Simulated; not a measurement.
# YMnO₃ seen along its three axes

YMnO₃ (space group P6₃/mmc, No. 194), with a = 3.563 Å and c = 11.166 Å. This is the relaxed structure, by PBEsol.

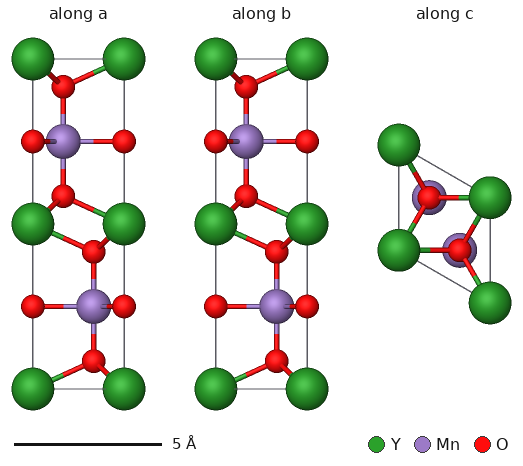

Down c the outline of the cell is a rhombus with angles of 60° and 120°, 3.56 Å on a side. The other two views show the cell's height c = 11.17 Å.

Atoms that lie behind one another merge in such a view: the 26 balls drawn show at 16 places down a, 16 places down b and 6 places down c.

The run (cell relaxation, PBEsol, spin-polarised, YMnO3, 10 atoms, k-mesh 9×9×4, cutoff 420 eV) took 40 s on 8 threads of Arm Neoverse V2, shared host.
